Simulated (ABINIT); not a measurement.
# How the form of the self-energy moves the gap of RbBr (Fm-3m), part 2 of 2

Wanted: the gap of RbBr (Fm-3m) under several approximations, with cost.

ABINIT 10.8.3; PBE and many-body steps on it, plane waves. Known limits of the many-body steps: not at the basis limit; no spin-orbit coupling.

So far. Step 5 (G0W0, Hybertsen-Louie plasmon pole): Against G0W0 in ABINIT (4×4×4 mesh, 687 bands, screening to 304.8 eV, Godby-Needs plasmon pole), the gap moves by +0.275 eV. Step 6 (G0W0, von der Linden-Horsch plasmon pole): Against G0W0 in ABINIT (4×4×4 mesh, 687 bands, screening to 304.8 eV, Godby-Needs plasmon pole), the gap moves by +0.244 eV.

The database entry behind the starting cell differs from later determinations by our own check (about 0.5 % short), so it need not match the best structure at ambient conditions.

## (7) G0W0, Engel-Farid plasmon pole

Level of this step: G0W0 on PBE, plane waves, norm-conserving pseudopotentials (ABINIT).

Contents of run.abi:

```
acell 3*1.0 Angstrom
rprim 
  0.000000000000 3.427000000000 3.427000000000
  3.427000000000 0.000000000000 3.427000000000
  3.427000000000 3.427000000000 -0.000000000000
ntypat 2
znucl 37 35
natom 2
typat 1 2
xred 
  0.000000000000 0.000000000000 0.000000000000
  0.500000000000 0.500000000000 0.500000000000
pp_dirpath "pseudos"
pseudos "Rb.upf, Br.upf"
ecut 19
ngkpt 4 4 4
nshiftk 1
shiftk 0 0 0
kptopt 1
chksymbreak 0
istwfk *1
occopt 1
irdwfk 1
optdriver 4
nband 687
gwcalctyp 0
ecutsigx 19
symsigma 1
nkptgw 1
kptgw 
  0.0000000000 0.0000000000 0.0000000000
bdgw 
  6 12
ecuteps 11.2
irdscr 1
ppmodel 4
indata_prefix "in"
outdata_prefix "out"
tmpdata_prefix "tmp"
```

Started as:

```bash
> OMP_NUM_THREADS=1 mpirun -n 4 abinit run.abi > log
```

The log of the run:

```text
.Version 10.8.3 of ABINIT. v10.8.2 released Aug 2026.

 Symmetries : space group Fm -3 m (#225); Bravais cF (face-center cubic)
[... echo of the input left out ...]
== DATASET  1 ==================================================================
-   mpi_nproc: 4, omp_nthreads: 1 (-1 if OMP is not activated)

--- !DatasetInfo
iteration_state: {dtset: 1, }
dimensions: {natom: 2, nkpt: 8, mband: 687, nsppol: 1, nspinor: 1, nspden: 1, mpw: 2180, }
cutoff_energies: {ecut:  19.0, pawecutdg:  -1.0, }
[...]
10   6.243  -7.381  -3.248  -3.127   0.867  -0.153  -6.509   0.872   7.115
       11   6.243  -7.381  -3.248  -3.127   0.867  -0.153  -6.509   0.872   7.115
       12   6.243  -7.381  -3.248  -3.127   0.867  -0.153  -6.509   0.872   7.115

== END DATASET(S) ==============================================================
================================================================================

 -outvars: echo values of variables after computation  --------
           etotal      0.0000000000E+00
            nband         687
             nkpt           8
          spgroup         225
 [... the other variables as echoed above ...]

 Calculation completed.
```

The job ended after 2.4 min (4 MPI ranks of Arm Neoverse V1, shared host; peak memory 4.3 GiB).

Numbers from this step:

| Quantity | Value |
| --- | --- |
| G0W0 gap on the points computed | 7.037 eV |
| starting gap on the mesh | 4.364 eV |
| k of the valence top | 0, 0, 0 |
| k of the conduction bottom | 0, 0, 0 |
| least direct G0W0 gap on the computed points | 7.037 eV |

Against G0W0 in ABINIT (4×4×4 mesh, 687 bands, screening to 304.8 eV, Godby-Needs plasmon pole), the gap moves by +0.143 eV.

## (8) One-shot Hartree-Fock

This step: one-shot Hartree-Fock on PBE, plane waves, norm-conserving pseudopotentials.

Edit run.abi of step 7 so:

```diff
@@ -24,4 +24,4 @@
 optdriver 4
-nband 687
-gwcalctyp 0
+nband 12
+gwcalctyp 5
 ecutsigx 19
@@ -33,5 +33,4 @@
   6 12
-ecuteps 11.2
-irdscr 1
-ppmodel 4
+ixc_sigma 40
+fftgw 31
 indata_prefix "in"
```

The log of the run:

```text
.Version 10.8.3 of ABINIT. v10.8.2 released Aug 2026.

 Symmetries : space group Fm -3 m (#225); Bravais cF (face-center cubic)
[... echo of the input left out ...]
== DATASET  1 ==================================================================
-   mpi_nproc: 4, omp_nthreads: 1 (-1 if OMP is not activated)

--- !DatasetInfo
iteration_state: {dtset: 1, }
dimensions: {natom: 2, nkpt: 8, mband: 12, nsppol: 1, nspinor: 1, nspden: 1, mpw: 2180, }
cutoff_energies: {ecut:  19.0, pawecutdg:  -1.0, }
[...]
10   6.243  -7.381  -3.248   0.000   1.000   0.000  -3.248   4.133  10.376
       11   6.243  -7.381  -3.248   0.000   1.000   0.000  -3.248   4.133  10.376
       12   6.243  -7.381  -3.248   0.000   1.000   0.000  -3.248   4.133  10.376

== END DATASET(S) ==============================================================
================================================================================

 -outvars: echo values of variables after computation  --------
           etotal      0.0000000000E+00
            nband          12
             nkpt           8
          spgroup         225
 [... the other variables as echoed above ...]

 Calculation completed.
```

Elapsed: 2.4 s, on 4 MPI ranks; peak memory 0.12 GiB.

Numbers from this step:

```
quasiparticle gap on the points computed              : 11.67 eV
starting gap on the mesh                              : 4.364 eV
k of the valence top                                  : 0, 0, 0
k of the conduction bottom                            : 0, 0, 0
least direct quasiparticle gap on the computed points : 11.67 eV
```

Against G0W0 in ABINIT (4×4×4 mesh, 687 bands, screening to 304.8 eV, Godby-Needs plasmon pole), the gap moves by +4.773 eV.

## (9) The runs together

Times are wall times on 4 MPI ranks of Arm Neoverse V1, shared host, good to a factor of about two. A run's time includes the screening step that it read.

| run | mesh | bands | screening cutoff (eV) | DFT gap (eV) | gap on the mesh (eV) | direct (eV) | ε∞ used | time |
| --- | --- | --- | --- | --- | --- | --- | --- | --- |
| G0W0, Godby-Needs plasmon pole | 4×4×4 | 687 | 304.8 | 4.364 | 6.894 | 6.894 | 2.37 | 17 min |
| G0W0, Hybertsen-Louie plasmon pole | 4×4×4 | 687 | 304.8 | 4.364 | 7.169 | 7.169 | 2.37 | 17 min |
| G0W0, von der Linden-Horsch plasmon pole | 4×4×4 | 687 | 304.8 | 4.364 | 7.138 | 7.138 | 2.37 | 13 min |
| G0W0, Engel-Farid plasmon pole | 4×4×4 | 687 | 304.8 | 4.364 | 7.037 | 7.037 | 2.37 | 13 min |
| one-shot Hartree-Fock | 4×4×4 | - | - | 4.364 | 11.667 | 11.667 | - | 2.4 s |

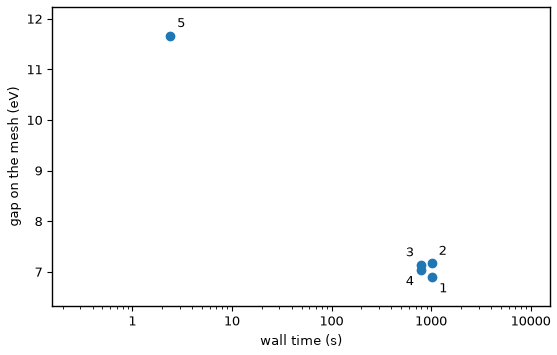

Result against wall time. Points are numbered: 1 G0W0, Godby-Needs plasmon ; 2 G0W0, Hybertsen-Louie plas; 3 G0W0, von der Linden-Horsc; 4 G0W0, Engel-Farid plasmon ; 5 one-shot Hartree-Fock.

## (10) Results

| Item | Value |
| --- | --- |
| G0W0, Godby-Needs plasmon pole | 6.894 eV |
| G0W0, Hybertsen-Louie plasmon pole | 7.169 eV |
| G0W0, von der Linden-Horsch plasmon pole | 7.138 eV |
| G0W0, Engel-Farid plasmon pole | 7.037 eV |
| one-shot Hartree-Fock | 11.667 eV |
| known limits | not at the basis limit; no spin-orbit coupling |

In words: G0W0, Hybertsen-Louie plasmon pole: +0.275 eV against G0W0, Godby-Needs plasmon pole. G0W0, von der Linden-Horsch plasmon pole: +0.244 eV against G0W0, Godby-Needs plasmon pole. G0W0, Engel-Farid plasmon pole: +0.143 eV against G0W0, Godby-Needs plasmon pole. One-shot Hartree-Fock: +4.773 eV against G0W0, Godby-Needs plasmon pole. Bare exchange alone opens the gap to 11.67 eV; against G0W0, correlation takes back 4.77 eV. Bands and cutoff are finite, so the gap is not at the basis limit. The miss can reach some tenths of an eV and take either sign; the mesh is an error of its own. In the G0W0 runs levels were corrected at 1 k point alone, so a gap called «on the mesh» is the least over those, and an edge elsewhere would be missed. The many-body steps are scalar-relativistic: spin-orbit coupling is not in them.

[Paths, hosts, dates, memory and timing lines, banners, echoed tables and standing remarks are left out of the program output.]

[Logs are printed without paths, hosts, clocks, repeated set-up lines and the standing remarks that a program may print on its own settings, such as how far it seeks lower states.]

[Runs of the session that timed out or met a known fault of the program may be left out.]

[Hosts, paths, dates, database ids (printed as entryN), source tags and the programs' standing remarks are cut or masked in the printed files.]

[G0W0 gaps are taken among the corrected bands and points alone; a level outside them can change the order at an edge.]

[Where the unnamed code stands beside ABINIT at settings called matched, ABINIT's density can come from a denser mesh and the files from another edition; pairs whose starting gaps differed by over 0.03 eV were left out, so agreement reads better than it is.]
